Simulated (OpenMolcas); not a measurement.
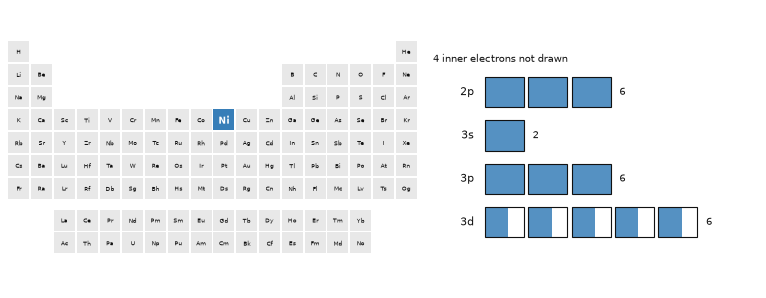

Left, the place of nickel in the periodic table; right, the outer shells of the leading configuration of the lowest level: a box for each of the 2l + 1 orbitals, shaded by the share of the shell that is filled, with the electron count at the right.

Ni⁴⁺: multiconfigurational calculation

Ni⁴⁺, among 2 point charges of −2.5 e at 2.02 Å, linear (D∞h), whose field is part of the energies. Computed at this level: state-averaged SS-CASPT2, IPEA shift 0.25, imaginary shift 0.1 hartree, closed shells 3s 3p correlated, active space 6 electrons in the shell 3d, basis ANO-RCC-VDZP, DKH2 scalar Hamiltonian, spin-orbit coupling by RASSI with atomic mean-field integrals (OpenMolcas).

**The input**
```
&GATEWAY
Coord
1

Ni 0.0 0.0 0.0
Basis=ANO-RCC-VDZP
Group=XYZ
NoMove
AngMom=0.0 0.0 0.0
AMFI
XField
1 Angstrom 0
0.000000 0.000000 2.020000 -2.500000
&SEWARD
&RASSCF
FileOrb=start.orb
Symmetry=1
Spin=5
nActEl=6 0 0
Inactive=3 6
Ras2=5 0
CIRoot=5 5 1
SDav=5
CIMx=300
Iter=120 100
PrWF=0.3
OrbListing=Nothing
MaxOrb=0
>>> COPY $Project.JobIph JOB001
&RASSCF
FileOrb=start.orb
Symmetry=1
Spin=3
nActEl=6 0 0
Inactive=3 6
Ras2=5 0
CIRoot=45 45 1
SDav=45
CIMx=300
Iter=120 100
PrWF=0.3
OrbListing=Nothing
MaxOrb=0
>>> COPY $Project.JobIph JOB002
&RASSCF
FileOrb=start.orb
Symmetry=1
Spin=1
nActEl=6 0 0
Inactive=3 6
Ras2=5 0
CIRoot=50 50 1
SDav=50
CIMx=300
Iter=120 100
PrWF=0.3
OrbListing=Nothing
MaxOrb=0
>>> COPY $Project.JobIph JOB003
&RASSI
NrOfJobIphs=3 5 45 50
1 2 3 4 5
1 2 3 4 5 6 7 8 9 10 11 12 13 14 15 16 17 18 19 20 21 22 23 24 25 26 27
28 29 30 31 32 33 34 35 36 37 38 39 40 41 42 43 44 45
1 2 3 4 5 6 7 8 9 10 11 12 13 14 15 16 17 18 19 20 21 22 23 24 25 26 27
28 29 30 31 32 33 34 35 36 37 38 39 40 41 42 43 44 45 46 47 48 49 50
IphNames
JOB001
JOB002
JOB003
EJob
SpinOrbit
DIPRint=1.0
SOCoupling=1000.0
Subsets=2
Property=9
'ANGMOM' 1 'ANGMOM' 2 'ANGMOM' 3 'MLTPL  1' 1 'MLTPL  1' 2 'MLTPL  1' 3
'AMFI' 1 'AMFI' 2 'AMFI' 3
SOProperty=3
'ANGMOM' 1 'ANGMOM' 2 'ANGMOM' 3
>>> COPY JOB001 $Project.JobIph
&CASPT2
Multistate=5 1 2 3 4 5
NoMult
Frozen=2 3
IPEA=0.25
Imaginary=0.1
MaxIter=60
WThr=0.0 0.3 0.05
PrWF=0.5
NoMix
>>> COPY JOB002 $Project.JobIph
&CASPT2
Multistate=45 1 2 3 4 5 6 7 8 9 10 11 12 13 14 15 16 17 18 19 20 21 22
23 24 25 26 27 28 29 30 31 32 33 34 35 36 37 38 39 40 41 42 43 44 45
NoMult
Frozen=2 3
IPEA=0.25
Imaginary=0.1
MaxIter=60
WThr=0.0 0.3 0.05
PrWF=0.5
NoMix
>>> COPY JOB003 $Project.JobIph
&CASPT2
Multistate=50 1 2 3 4 5 6 7 8 9 10 11 12 13 14 15 16 17 18 19 20 21 22
23 24 25 26 27 28 29 30 31 32 33 34 35 36 37 38 39 40 41 42 43 44 45 46
47 48 49 50
NoMult
Frozen=2 3
IPEA=0.25
Imaginary=0.1
MaxIter=60
WThr=0.0 0.3 0.05
PrWF=0.5
NoMix
```

The file start.orb holds starting orbitals from an earlier step. A driver script formed the levels outside the program, from RASSI's spin-orbit matrix and the CASPT2 energies (for multi-state variants, the effective Hamiltonian), averaged over the components of each term or state. The log and the time are those of the CASPT2 step.

Hardware: 1 CPU thread, shared host.

Command:
```bash
OMP_NUM_THREADS=1 MOLCAS_MEM=1689 MOLCAS_PROJECT=a pymolcas a.inp > a.log  # once for each step of the input, in one work folder
```

**The program's output (extracts)**
```
--- CASPT2 ---
Orbital specifications:
      -----------------------

      Symmetry species                           1   2
                                                ag  au
      Frozen orbitals                            2   3
      Inactive orbitals                          1   3
      Active orbitals                            5   0
      Secondary orbitals                         7  13
      Deleted orbitals                           0   0
      Number of basis functions                 15  19
Type of calculation                        SS-CASPT2
      Fock operator                              state-specific
      IPEA shift                                 0.25
      Real shift                                 0.00
      Imaginary shift                            0.10
      The input orbitals will be transformed to quasi-canonical
Reference energy:       -1520.2695771205
      E2 (Non-variational):      -0.2957519305
      Shift correction:          -0.0000525402
      E2 (Variational):          -0.2958044707
      Total energy:           -1520.5653815912
      Residual norm:              0.0000009662
      Reference weight:           0.96483
      Contributions to the CASPT2 correlation energy
      Active & Virtual Only:         -0.0852114512
      One Inactive Excited:          -0.1472956066
      Two Inactive Excited:          -0.0632448728
Reference energy:       -1520.2695771205
      E2 (Non-variational):      -0.2957510173
      Shift correction:          -0.0000525369
      E2 (Variational):          -0.2958035541
      Total energy:           -1520.5653806746
      Residual norm:              0.0000009662
      Reference weight:           0.96483
      Contributions to the CASPT2 correlation energy
      Active & Virtual Only:         -0.0852108327
      One Inactive Excited:          -0.1472953118
      Two Inactive Excited:          -0.0632448728
::    CASPT2 Root  1     Total energy:  -1520.56538159
::    CASPT2 Root  2     Total energy:  -1520.56538067
::    CASPT2 Root  3     Total energy:  -1520.52963599
::    CASPT2 Root  4     Total energy:  -1520.52963599
::    CASPT2 Root  5     Total energy:  -1520.51244765
--- CASPT2 ---
Orbital specifications:
      -----------------------

      Symmetry species                           1   2
                                                ag  au
      Frozen orbitals                            2   3
      Inactive orbitals                          1   3
      Active orbitals                            5   0
      Secondary orbitals                         7  13
      Deleted orbitals                           0   0
      Number of basis functions                 15  19
Type of calculation                        SS-CASPT2
      Fock operator                              state-specific
      IPEA shift                                 0.25
      Real shift                                 0.00
      Imaginary shift                            0.10
      The input orbitals will be transformed to quasi-canonical
Reference energy:       -1520.1278815080
      E2 (Non-variational):      -0.3017347935
      Shift correction:          -0.0000533080
      E2 (Variational):          -0.3017881015
      Total energy:           -1520.4296696095
      Residual norm:              0.0000002889
      Reference weight:           0.96403
      Contributions to the CASPT2 correlation energy
      Active & Virtual Only:         -0.0856870570
      One Inactive Excited:          -0.1558136329
      Two Inactive Excited:          -0.0602341036
Reference energy:       -1520.1278815080
      E2 (Non-variational):      -0.3017345498
      Shift correction:          -0.0000533078
      E2 (Variational):          -0.3017878576
      Total energy:           -1520.4296693656
      Residual norm:              0.0000002889
      Reference weight:           0.96403
      Contributions to the CASPT2 correlation energy
      Active & Virtual Only:         -0.0856870530
      One Inactive Excited:          -0.1558133902
      Two Inactive Excited:          -0.0602341066
::    CASPT2 Root  1     Total energy:  -1520.42966961
::    CASPT2 Root  2     Total energy:  -1520.42966937
::    CASPT2 Root  3     Total energy:  -1520.42755956
::    CASPT2 Root  4     Total energy:  -1520.42702946
::    CASPT2 Root  5     Total energy:  -1520.42702946
::    CASPT2 Root  6     Total energy:  -1520.42551651
::    CASPT2 Root  7     Total energy:  -1520.42549148
::    CASPT2 Root  8     Total energy:  -1520.42311642
::    CASPT2 Root  9     Total energy:  -1520.42310078
::    CASPT2 Root 10     Total energy:  -1520.42460454
::    CASPT2 Root 11     Total energy:  -1520.42106018
::    CASPT2 Root 12     Total energy:  -1520.42106017
::    CASPT2 Root 13     Total energy:  -1520.40421922
::    CASPT2 Root 14     Total energy:  -1520.40421918
::    CASPT2 Root 15     Total energy:  -1520.41077176
::    CASPT2 Root 16     Total energy:  -1520.41078220
::    CASPT2 Root 17     Total energy:  -1520.40578846
::    CASPT2 Root 18     Total energy:  -1520.40578769
::    CASPT2 Root 19     Total energy:  -1520.40366700
::    CASPT2 Root 20     Total energy:  -1520.40366700
::    CASPT2 Root 21     Total energy:  -1520.39229387
::    CASPT2 Root 22     Total energy:  -1520.39830897
::    CASPT2 Root 23     Total energy:  -1520.38748256
::    CASPT2 Root 24     Total energy:  -1520.38748255
::    CASPT2 Root 25     Total energy:  -1520.38373848
::    CASPT2 Root 26     Total energy:  -1520.38373681
::    CASPT2 Root 27     Total energy:  -1520.37630072
::    CASPT2 Root 28     Total energy:  -1520.37630032
::    CASPT2 Root 29     Total energy:  -1520.36894829
::    CASPT2 Root 30     Total energy:  -1520.36897885
--- CASPT2 ---
Orbital specifications:
      -----------------------

      Symmetry species                           1   2
                                                ag  au
      Frozen orbitals                            2   3
      Inactive orbitals                          1   3
      Active orbitals                            5   0
      Secondary orbitals                         7  13
      Deleted orbitals                           0   0
      Number of basis functions                 15  19
Type of calculation                        SS-CASPT2
      Fock operator                              state-specific
      IPEA shift                                 0.25
      Real shift                                 0.00
      Imaginary shift                            0.10
      The input orbitals will be transformed to quasi-canonical
Reference energy:       -1520.0682123842
      E2 (Non-variational):      -0.3015711887
      Shift correction:          -0.0000548525
      E2 (Variational):          -0.3016260412
      Total energy:           -1520.3698384255
      Residual norm:              0.0000001982
      Reference weight:           0.96393
      Contributions to the CASPT2 correlation energy
      Active & Virtual Only:         -0.0844289975
      One Inactive Excited:          -0.1616707006
      Two Inactive Excited:          -0.0554714905
Reference energy:       -1520.0670239103
      E2 (Non-variational):      -0.3014624785
      Shift correction:          -0.0000546614
      E2 (Variational):          -0.3015171400
      Total energy:           -1520.3685410503
      Residual norm:              0.0000001993
      Reference weight:           0.96398
      Contributions to the CASPT2 correlation energy
      Active & Virtual Only:         -0.0842019489
      One Inactive Excited:          -0.1620583775
      Two Inactive Excited:          -0.0552021521
::    CASPT2 Root  1     Total energy:  -1520.36983843
::    CASPT2 Root  2     Total energy:  -1520.36854105
::    CASPT2 Root  3     Total energy:  -1520.36854105
::    CASPT2 Root  4     Total energy:  -1520.36365378
::    CASPT2 Root  5     Total energy:  -1520.36362863
::    CASPT2 Root  6     Total energy:  -1520.35937543
::    CASPT2 Root  7     Total energy:  -1520.35937320
::    CASPT2 Root  8     Total energy:  -1520.35996267
::    CASPT2 Root  9     Total energy:  -1520.35997170
::    CASPT2 Root 10     Total energy:  -1520.34318468
::    CASPT2 Root 11     Total energy:  -1520.34320305
::    CASPT2 Root 12     Total energy:  -1520.34597763
::    CASPT2 Root 13     Total energy:  -1520.34597776
::    CASPT2 Root 14     Total energy:  -1520.33717256
::    CASPT2 Root 15     Total energy:  -1520.33717258
::    CASPT2 Root 16     Total energy:  -1520.34944774
::    CASPT2 Root 17     Total energy:  -1520.34944774
::    CASPT2 Root 18     Total energy:  -1520.34920988
::    CASPT2 Root 19     Total energy:  -1520.34499515
::    CASPT2 Root 20     Total energy:  -1520.34499496
::    CASPT2 Root 21     Total energy:  -1520.31995223
::    CASPT2 Root 22     Total energy:  -1520.31995223
::    CASPT2 Root 23     Total energy:  -1520.34075242
::    CASPT2 Root 24     Total energy:  -1520.32102202
::    CASPT2 Root 25     Total energy:  -1520.32102203
::    CASPT2 Root 26     Total energy:  -1520.31138923
::    CASPT2 Root 27     Total energy:  -1520.31137227
::    CASPT2 Root 28     Total energy:  -1520.29842738
::    CASPT2 Root 29     Total energy:  -1520.29252195
::    CASPT2 Root 30     Total energy:  -1520.28122288
```

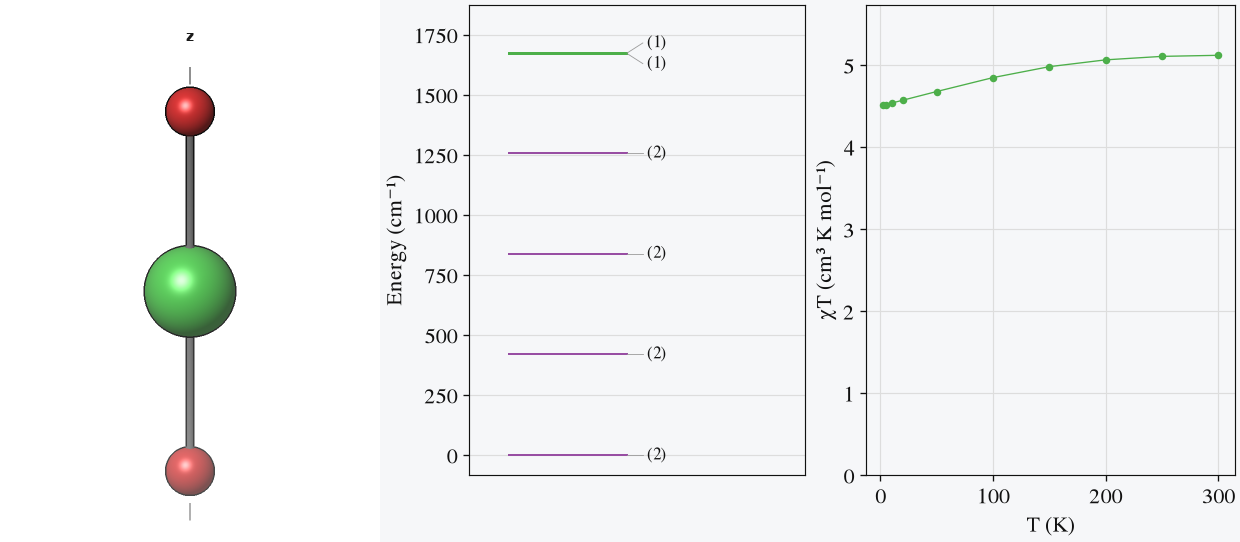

Ni⁴⁺ (3d⁶) among 2 point charges of −2.5 e at 2.02 Å, arranged as: linear (D∞h), with its levels and susceptibility. Labels give the representation in O, Td, D4 or D3 as the site allows (double group for half-integer spin) where it could be assigned and, in brackets, the degeneracy; spin-free states, where drawn, share the zero of the spin-orbit levels. Powder susceptibility by Van Vleck's formula. The ground level is doubly degenerate, 100 % from states of spin multiplicity 5. Its principal g values are 0.00, 0.00 and 12.00, easy-axis. The next level lies at 421 cm⁻¹. χT is 4.51 cm³ K mol⁻¹ at 2 K and 5.12 at 300 K, an effective moment of 6.40 μB.

**Key numbers**

| quantity | value |
| --- | --- |
| outcome | converged |
| energy of the lowest spin-free term | −1520.56538 hartree |
| energy of the lowest spin-orbit level | −1520.56968 hartree |
| CASPT2 correlation energy | −0.2958 hartree |
| largest spread among components of a term | 10.1 cm⁻¹ |
| lowest reference weight | 0.957 |
| wall time | 3.3 s |

**Remarks**

To bear in mind: point charges lack covalency, field too small at true ligand charges; small active space favours high spin, ground spin may be wrong.
